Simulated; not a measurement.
## Single-point calculation, with input and output: C2H6ClIn (charge −1)

The run: single-point calculation of C2H6ClIn, charge −1, multiplicity 2. Method and program: UHF, rpa/def2-mTZVP.

Some settings of this run were made unusual or wrong on purpose. The geometry was changed on purpose from one at this level: PBE0-D4/def2-TZVP.

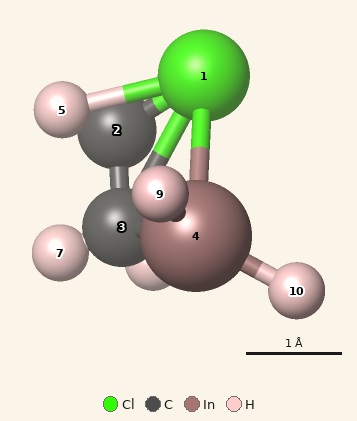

*The structure as given in the input (ball-and-stick view, seen at a tilt; atoms are numbered from 1 in the order of the input). Sticks mark near contacts.*

## Input file
```yaml
crystal:
  periodic: [false, false, false]
  atoms:
    - {symbol: Cl, position_ang: [-1.067756, 0.159619, -0.779892]}
    - {symbol: C, position_ang: [-0.562724, -0.597466, -0.111720]}
    - {symbol: C, position_ang: [0.427831, -0.375458, 0.112236]}
    - {symbol: In, position_ang: [0.428337, 1.095309, 0.167022]}
    - {symbol: H, position_ang: [-0.876915, -0.697363, 0.477068]}
    - {symbol: H, position_ang: [-0.555619, -1.159036, -0.439118]}
    - {symbol: H, position_ang: [0.626258, -0.762281, 0.664994]}
    - {symbol: H, position_ang: [0.914573, -0.673081, -0.427215]}
    - {symbol: H, position_ang: [-0.180547, 1.618514, 0.900424]}
    - {symbol: H, position_ang: [1.115414, 1.719967, -0.602899]}
basis:
  gaussian: {orbitals: def2-mTZVP}
total_charge: -1
magnetization: {spin_polarized: true, initial_magnetization: 1}
hamiltonian: {xc: {name: HF}}
correlation: {method: rpa}
```

Command:
```bash
dft run in.yaml --threads 4 --pin off --events-out ev --progress --plain --max-ram 10444MiB
```

## Log
```
Functional definition: HF
  name "HF"
  cite "Fock, Z. Phys. 61, 126 (1930) doi:10.1007/BF01340294"
  parent pbe
  exchange = exact_x
  correlation = 0
1188 factors; integrals over basis functions are off by at most 4.1e-4 eV
mean field evaluation 1: about -19716.2061 eV, gradient 5.1e1 eV
mean field evaluation 2: about -19716.2237 eV, gradient 5.1e1 eV
mean field evaluation 4: about -19724.7620 eV, gradient 3.5e0 eV
mean field evaluation 8: about -19724.8691 eV, gradient 2.0e-1 eV
mean field evaluation 16: about -19724.8825 eV, gradient 2.0e-6 eV
mean field evaluation 32: about -19724.1194 eV, gradient 3.1e0 eV
mean field -19724.88252377 eV, -724.8760627429 hartree, gradient 2.0e-6 eV, S^2 0.751226; 10 other end points of the search recorded, 0 dependent functions left out
11 core orbitals not correlated: weight in the atoms' cores, before any rotation towards them, 0.999 or more for the frozen orbitals, at most 0.001 for the correlated occupied ones
reference -19724.88252377 eV, -724.8760627429 hartree; 18, 17 occupied and 85, 86 virtual orbitals, 1188 factors
Total energy: -19743.26081217 eV, -725.5514523845 hartree
```

## What the run reported

- outcome: converged
- total energy: −19743.2608 eV
- mean-field energy: −19724.8825 eV
- ⟨S²⟩: 0.751
- SCF solution under orbital rotations: stable
- hardware: 4 threads of Arm Neoverse V2, 23 GiB of memory available, shared host
- wall time: 3.9 s (CPU time 14 s)
- peak memory: 0.47 GiB

## What went wrong

The input was spoiled on purpose: squeeze. The program still converged; that alone doesn't make its numbers results for the intended system.
